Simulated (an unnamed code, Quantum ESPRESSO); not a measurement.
## GaN (P6_3mc): zone-centre phonons

Wanted: the vibrations of GaN (P6_3mc) at Γ, by two programs.

Program: Quantum ESPRESSO 7.5. Level of theory: DFT LDA, scalar-relativistic, plane waves, JTH PAW pseudopotentials. Results are calculated unless marked as measured.

**What experiment says.**

“Vacancy defect in bulk and at (10overline10) surface of GaN: A combined first-principles theoretical and experimental analysis” (2017, arxiv:1710.05670) quotes from earlier work for GaN, wurtzite (bulk w-GaN, literature): lattice constant a (a, Expt. column of Table I) 3.189 Å; lattice constant c (c, Expt. column of Table I) 5.186 Å.

For GaN, wurtzite (literature value used as model input), “Temperature dependent photon emission spectra of free excitons in phonon field of GaN” (2005, arxiv:cond-mat/0501724) quotes earlier work: static dielectric constant (low-frequency dielectric constant, quoted measured value) 8.9 [literature value used as a model input; the paper later calls it measured; direction and …].

For GaN, wurtzite ((0001) GaN substrate, no acoustic wave, 300 K), “Optical phonon modulation in semiconductors by surface acoustic waves” (2016, arxiv:1601.01883) gives, by Raman backscattering, 473 nm excitation: Raman mode (E2(high)) 570 cm⁻¹.

The database entry behind the starting cell differs from later determinations by our own check (about 0.3 % short, ideal inner coordinate), so it need not match the best structure at ambient conditions.

**1. Set-up**

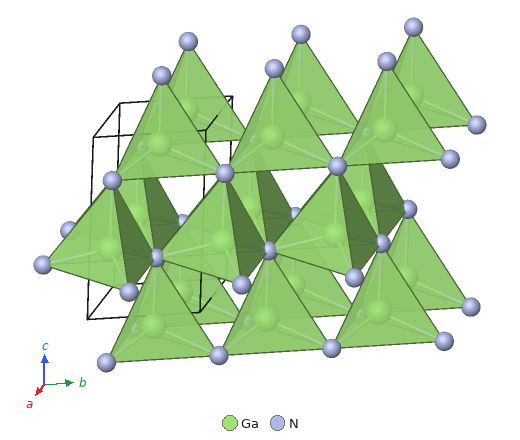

The cell as given, slightly off an axis (gallium green, nitrogen light blue). 2×3×1 cells are drawn. Some periodic images of atoms are drawn too.

Coordinates:

```cif
data_structure
_symmetry_space_group_name_H-M 'P 1'
_symmetry_Int_Tables_number 1
_cell_length_a 3.1800
_cell_length_b 3.1800
_cell_length_c 5.1660
_cell_angle_alpha 90.000
_cell_angle_beta 90.000
_cell_angle_gamma 120.000
_cell_volume 45.24
loop_
_atom_site_label
_atom_site_type_symbol
_atom_site_fract_x
_atom_site_fract_y
_atom_site_fract_z
_atom_site_occupancy
Ga1 Ga 0.33333 0.66667 0.00000 1
Ga2 Ga 0.66667 0.33333 0.50000 1
N3 N 0.33333 0.66667 0.37500 1
N4 N 0.66667 0.33333 0.87500 1
```

**2. A probe with smearing**

A cheap run with smearing and empty bands tells whether the crystal has a gap, which decides between fixed occupations and smearing later on.

probe.in

```
&control
   calculation = 'scf'
   prefix = 'x'
   outdir = './tmp'
   pseudo_dir = './pseudo'
   tprnfor = .true.
   tstress = .true.
   verbosity = 'high'
/
&system
   ibrav = 4
   celldm(1) = 6.00932908
   celldm(3) = 1.6245283
   nat = 4
   ntyp = 2
   ecutwfc = 50.0
   ecutrho = 250.0
   occupations = 'smearing'
   smearing = 'gaussian'
   degauss = 0.01
/
&electrons
   conv_thr = 1.0d-07
   mixing_beta = 0.7
   electron_maxstep = 100
/
ATOMIC_SPECIES
 Ga     69.7230  Ga.upf
 N      14.0070  N.upf
ATOMIC_POSITIONS crystal
 Ga     0.333333330   0.666666670   0.000000000
 Ga     0.666666670   0.333333330   0.500000000
 N      0.333333330   0.666666670   0.375000000
 N      0.666666670   0.333333330   0.875000000
K_POINTS automatic
 6 6 4 0 0 0
```

Run with:

```sh
OMP_NUM_THREADS=1 mpirun -n 4 pw.x -nk 4 -in probe.in > probe.out
```

The program printed:

```text
[banners, grids, parts of the stress and lines that vanish by symmetry left out]
Program PWSCF v.7.5
     file Ga.upf: wavefunction(s)  0S 4P 0P 3D 0D renormalized
     file N.upf: wavefunction(s)  0S 0P renormalized
[...]
kinetic-energy cutoff     =      50.0000  Ry
     charge density cutoff     =     250.0000  Ry
     scf convergence threshold =      1.0E-07
[...]
Exchange-correlation= SLA PW NOGX NOGC
                           (   1   4   0   0   0   0   0)
[...]
12 Sym. Ops. (no inversion) found ( 6 have fractional translation)
[...]
(     0          1          0      )
                  (     0          0          1      )
[...]
(  0.0000000  1.0000000  0.0000000 )
                  (  0.0000000  0.0000000  1.0000000 )
[...]
(     0         -1          0      )       (  0.0000000 )
[...]
(     0          0          1      )
[...]
( -0.8660254 -0.5000000  0.0000000 )
                  (  0.0000000  0.0000000  1.0000000 )
[...]
number of k points=    21  Gaussian smearing, width (Ry)=  0.0100
[...]
End of self-consistent calculation
[...]
the Fermi energy is    11.6253 ev
!    total energy              =    -599.80387359 Ry
[...]
convergence has been achieved in   8 iterations
[...]
atom    1 type  1   force =     0.00000000    0.00000000   -0.00495894
     atom    2 type  1   force =    -0.00000000   -0.00000000   -0.00495894
     atom    3 type  2   force =    -0.00000000   -0.00000000    0.00495894
     atom    4 type  2   force =     0.00000000    0.00000000    0.00495894
[...]
Total force =     0.009918     Total SCF correction =     0.000212
[...]
total   stress  (Ry/bohr**3)                   (kbar)     P=      -37.97
[...]
XML data file, charge density, pseudopotentials, collected wavefunctions

   JOB DONE.
```

Wall time 5.4 s (4 MPI ranks of Arm Neoverse V1, shared host); 21 s of CPU time.

Read from the output:

```yaml
volume_per_atom: 11.31 Å³
pressure: -3.797 GPa
gap_on_the_k_mesh: 1.965 eV
```

A gap of 2.0 eV opens on this mesh, so the crystal is taken as an insulator; the start stands at -3.8 GPa.

**3. Relaxation**

The relaxation runs at a cutoff a fifth above that of the response, since stress converges more slowly with the basis than frequencies do. Forces and stress are brought to rest with tight thresholds.

relax.in

```
&control
   calculation = 'vc-relax'
   prefix = 'x'
   outdir = './tmp'
   pseudo_dir = './pseudo'
   tprnfor = .true.
   tstress = .true.
   forc_conv_thr = 2.0d-05
   etot_conv_thr = 1.0d-07
   nstep = 40
/
&system
   ibrav = 4
   celldm(1) = 6.00932908
   celldm(3) = 1.6245283
   nat = 4
   ntyp = 2
   ecutwfc = 60
   ecutrho = 300.0
   occupations = 'fixed'
   nbnd = 20
/
&electrons
   conv_thr = 1.0d-11
   mixing_beta = 0.7
   electron_maxstep = 100
/
&ions
/
&cell
   press_conv_thr = 0.2
/
ATOMIC_SPECIES
 Ga     69.7230  Ga.upf
 N      14.0070  N.upf
ATOMIC_POSITIONS crystal
 Ga     0.333333330   0.666666670   0.000000000
 Ga     0.666666670   0.333333330   0.500000000
 N      0.333333330   0.666666670   0.375000000
 N      0.666666670   0.333333330   0.875000000
K_POINTS automatic
 9 9 6 0 0 0
```

Run with:

```sh
OMP_NUM_THREADS=1 mpirun -n 4 pw.x -nk 4 -in relax.in > relax.out
```

The program printed:

```text
[banners, grids, parts of the stress and lines that vanish by symmetry left out]
[banner, memory and clock lines left out]
Program PWSCF v.7.5

[...]
kinetic-energy cutoff     =      60.0000  Ry
     charge density cutoff     =     300.0000  Ry
     scf convergence threshold =      1.0E-11
[...]
energy convergence thresh.=      1.0E-07
     force convergence thresh. =      2.0E-05
     press convergence thresh. =      2.0E-01
     Exchange-correlation= SLA PW NOGX NOGC
                           (   1   4   0   0   0   0   0)
[...]
12 Sym. Ops. (no inversion) found ( 6 have fractional translation)
[...]
number of k points=    48
[...]
End of self-consistent calculation
[...]
highest occupied, lowest unoccupied level (ev):    10.3029   12.2695
!    total energy              =    -599.80497525 Ry
[...]
convergence has been achieved in  24 iterations
[...]
atom    1 type  1   force =     0.00000000   -0.00000000   -0.00489265
     atom    2 type  1   force =    -0.00000000    0.00000000   -0.00489265
     atom    3 type  2   force =     0.00000000   -0.00000000    0.00489265
     atom    4 type  2   force =     0.00000000    0.00000000    0.00489265
     Total force =     0.009785     Total SCF correction =     0.000001
[...]
total   stress  (Ry/bohr**3)                   (kbar)     P=      -42.30
[...]
number of bfgs steps    =   0
[...]
CELL_PARAMETERS (alat=  6.00932908)
[...]
ATOMIC_POSITIONS (crystal)
Ga               0.3333333300        0.6666666700       -0.0005011771
Ga               0.6666666700        0.3333333300        0.4994988229
N                0.3333333300        0.6666666700        0.3755011771
N                0.6666666700        0.3333333300        0.8755011771
[...]
New effective cutoffs (rho, wfc):  304.66   61.01
[...]
End of self-consistent calculation
[...]
highest occupied, lowest unoccupied level (ev):    10.6568   12.7664
!    total energy              =    -599.80607106 Ry
[...]
convergence has been achieved in  17 iterations
[...]
atom    1 type  1   force =    -0.00000000    0.00000000   -0.00092660
     atom    2 type  1   force =     0.00000000    0.00000000   -0.00092660
     atom    3 type  2   force =    -0.00000000   -0.00000000    0.00092660
     atom    4 type  2   force =    -0.00000000    0.00000000    0.00092660
     Total force =     0.001853     Total SCF correction =     0.000000
[...]
total   stress  (Ry/bohr**3)                   (kbar)     P=       -0.85
[...]
number of bfgs steps    =   1
[...]
CELL_PARAMETERS (alat=  6.00932908)
[...]
ATOMIC_POSITIONS (crystal)
[...]
New effective cutoffs (rho, wfc):  304.83   61.05
[...]
End of self-consistent calculation
[...]
highest occupied, lowest unoccupied level (ev):    10.6642   12.7773
!    total energy              =    -599.80607403 Ry
[...]
convergence has been achieved in   9 iterations
[...]
atom    1 type  1   force =     0.00000000    0.00000000   -0.00027618
     atom    2 type  1   force =     0.00000000   -0.00000000   -0.00027618
     atom    3 type  2   force =    -0.00000000   -0.00000000    0.00027618
     atom    4 type  2   force =     0.00000000   -0.00000000    0.00027618
     Total force =     0.000552     Total SCF correction =     0.000000
[...]
total   stress  (Ry/bohr**3)                   (kbar)     P=        0.20
[...]
number of bfgs steps    =   2
[...]
CELL_PARAMETERS (alat=  6.00932908)
[...]
ATOMIC_POSITIONS (crystal)
[...]
New effective cutoffs (rho, wfc):  304.80   61.04
[...]
End of self-consistent calculation
[...]
highest occupied, lowest unoccupied level (ev):    10.6626   12.7761
!    total energy              =    -599.80607443 Ry
[...]
convergence has been achieved in   7 iterations
[...]
atom    1 type  1   force =    -0.00000000   -0.00000000   -0.00011638
     atom    2 type  1   force =     0.00000000    0.00000000   -0.00011638
[...]
Total force =     0.000233     Total SCF correction =     0.000001
[...]
total   stress  (Ry/bohr**3)                   (kbar)     P=        0.07
[...]
number of bfgs steps    =   3
[...]
CELL_PARAMETERS (alat=  6.00932908)
[...]
ATOMIC_POSITIONS (crystal)
[...]
New effective cutoffs (rho, wfc):  304.74   61.03
[...]
End of self-consistent calculation
[...]
highest occupied, lowest unoccupied level (ev):    10.6611   12.7756
!    total energy              =    -599.80607470 Ry
[...]
convergence has been achieved in   7 iterations
[...]
Total force =     0.000041     Total SCF correction =     0.000000
[...]
total   stress  (Ry/bohr**3)                   (kbar)     P=       -0.03
[...]
number of bfgs steps    =   4
[...]
CELL_PARAMETERS (alat=  6.00932908)
[...]
ATOMIC_POSITIONS (crystal)
[...]
New effective cutoffs (rho, wfc):  304.73   61.03
[...]
End of self-consistent calculation
[...]
highest occupied, lowest unoccupied level (ev):    10.6612   12.7760
!    total energy              =    -599.80607472 Ry
[...]
convergence has been achieved in   8 iterations
[...]
atom    1 type  1   force =    -0.00000000   -0.00000000    0.00000897
     atom    2 type  1   force =     0.00000000   -0.00000000    0.00000897
     atom    3 type  2   force =     0.00000000   -0.00000000   -0.00000897
     atom    4 type  2   force =    -0.00000000   -0.00000000   -0.00000897
     Total force =     0.000018     Total SCF correction =     0.000000
[...]
total   stress  (Ry/bohr**3)                   (kbar)     P=       -0.00
[...]
bfgs converged in   6 scf cycles and   5 bfgs steps
[...]
End of BFGS Geometry Optimization
     Final enthalpy           =    -599.8060747170 Ry
     File ./tmp/x.bfgs deleted, as requested
[...]
CELL_PARAMETERS (alat=  6.00932908)
[...]
ATOMIC_POSITIONS (crystal)
[...]
N                0.3333333300        0.6666666700        0.3756922875
N                0.6666666700        0.3333333300        0.8756922875
[...]
Final scf calculation at the relaxed structure.
[...]
kinetic-energy cutoff     =      60.0000  Ry
     charge density cutoff     =     300.0000  Ry
     scf convergence threshold =      1.0E-13
[...]
press convergence thresh. =      2.0E-01
     Exchange-correlation= SLA PW NOGX NOGC
                           (   1   4   0   0   0   0   0)
[...]
12 Sym. Ops. (no inversion) found ( 6 have fractional translation)
[...]
number of k points=    48
[...]
End of self-consistent calculation
[...]
highest occupied, lowest unoccupied level (ev):    10.6612   12.7761
!    total energy              =    -599.80604440 Ry
[...]
convergence has been achieved in  15 iterations
[...]
atom    1 type  1   force =    -0.00000000    0.00000000    0.00001054
     atom    2 type  1   force =     0.00000000    0.00000000    0.00001054
     atom    3 type  2   force =     0.00000000    0.00000000   -0.00001054
     atom    4 type  2   force =    -0.00000000   -0.00000000   -0.00001054
     Total force =     0.000021     Total SCF correction =     0.000000
[...]
total   stress  (Ry/bohr**3)                   (kbar)     P=        0.16
[...]
XML data file, charge density, pseudopotentials, collected wavefunctions
```

It took 89 s on 4 MPI ranks.

The steps of the relaxation:

| step | energy less that of the first step (eV) | largest force (eV/Å) | pressure (GPa) | volume (Å³) |
| --- | --- | --- | --- | --- |
| 1 | 0.0000 | 0.1258 | -4.23 | 45.24 |
| 2 | -0.0149 | 0.0238 | -0.08 | 44.27 |
| 3 | -0.0150 | 0.0071 | 0.02 | 44.25 |
| 4 | -0.0150 | 0.0030 | 0.01 | 44.25 |
| 5 | -0.0150 | 0.0005 | 0.00 | 44.26 |
| 6 | -0.0150 | 0.0002 | 0.00 | 44.26 |
| 7 | -0.0145 | 0.0003 | 0.02 | 44.26 |

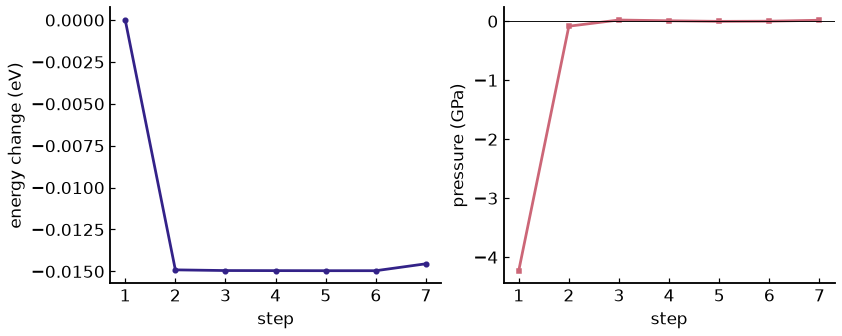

Energy and pressure along the relaxation.

| conventional cell, symmetrised | before | after | change |
| --- | --- | --- | --- |
| a (Å) | 3.180 | 3.153 | -0.9 % |
| b (Å) | 3.180 | 3.153 | -0.9 % |
| c (Å) | 5.166 | 5.141 | -0.5 % |
| volume (Å³/atom) | 11.31 | 11.06 | -2.2 % |

Final coordinates:

```xyz
4
Lattice="3.1529 0.0000 0.0000 -1.5765 2.7305 0.0000 0.0000 0.0000 5.1406" Properties=species:S:1:pos:R:3 pbc="T T T"
Ga    0.0000    1.8203   -0.0036
Ga    1.5765    0.9102    2.5668
N     0.0000    1.8203    1.9313
N     1.5765    0.9102    4.5016
```

The last row of the table of steps is pw.x's closing run on a basis chosen anew for the final cell, so its energy can jump.

This step gave:

```
volume per atom   : 11.06 Å³
pressure          : 0.01533 GPa
gap on the k-mesh : 2.115 eV
```

The volume changes by -2.2 % from the cell with which this run began.

**4. Self-consistent run for the response**

The response is built on this ground state, so it is converged far tighter than an energy would need. With a gap, occupations are fixed, which also allows the response to an electric field.

scf.in

```
&control
   calculation = 'scf'
   prefix = 'x'
   outdir = './tmp'
   pseudo_dir = './pseudo'
   tprnfor = .true.
   tstress = .true.
/
&system
   ibrav = 4
   celldm(1) = 5.95812409
   celldm(3) = 1.63044675
   nat = 4
   ntyp = 2
   ecutwfc = 50.0
   ecutrho = 250.0
   occupations = 'fixed'
   nbnd = 20
/
&electrons
   conv_thr = 1.0d-12
   mixing_beta = 0.7
   electron_maxstep = 100
/
ATOMIC_SPECIES
 Ga     69.7230  Ga.upf
 N      14.0070  N.upf
ATOMIC_POSITIONS crystal
 Ga     0.333333333   0.666666667  -0.000692288
 Ga     0.666666667   0.333333333   0.499307712
 N      0.333333333   0.666666667   0.375692288
 N      0.666666667   0.333333333   0.875692288
K_POINTS automatic
 9 9 6 0 0 0
```

Run with:

```sh
OMP_NUM_THREADS=1 mpirun -n 4 pw.x -nk 4 -in scf.in > scf.out
```

The program printed:

```text
[banners, grids, parts of the stress and lines that vanish by symmetry left out]
[banner, memory and clock lines left out]
Program PWSCF v.7.5

[...]
kinetic-energy cutoff     =      50.0000  Ry
     charge density cutoff     =     250.0000  Ry
     scf convergence threshold =      1.0E-12
[...]
Exchange-correlation= SLA PW NOGX NOGC
                           (   1   4   0   0   0   0   0)
[...]
12 Sym. Ops. (no inversion) found ( 6 have fractional translation)
[...]
number of k points=    48
[...]
End of self-consistent calculation
[...]
highest occupied, lowest unoccupied level (ev):    10.6608   12.7758
!    total energy              =    -599.80527999 Ry
[...]
convergence has been achieved in  21 iterations
[...]
atom    1 type  1   force =     0.00000000   -0.00000000    0.00000794
     atom    2 type  1   force =     0.00000000    0.00000000    0.00000794
     atom    3 type  2   force =     0.00000000    0.00000000   -0.00000794
     atom    4 type  2   force =     0.00000000   -0.00000000   -0.00000794
     Total force =     0.000016     Total SCF correction =     0.000000
[...]
total   stress  (Ry/bohr**3)                   (kbar)     P=       -3.26
[...]
XML data file, charge density, pseudopotentials, collected wavefunctions
```

Run time: 17 s. Hardware: 4 MPI ranks; 69 s of CPU time.

Numbers from this step:

```
pressure : -0.326 GPa
```

The cell stands at -0.33 GPa, close enough for stiff modes, while soft ones can move.

(Continued in part 2 of 4.)

[Host names and launcher messages were left out of these logs when they were recorded.]

[Logs are printed without paths, hosts, clocks, repeated set-up lines and the standing remarks that a program may print on its own settings, such as how far it seeks lower states.]

[Hosts, paths, dates, database ids (printed as entryN), source tags and the programs' standing remarks are cut or masked in the printed files.]
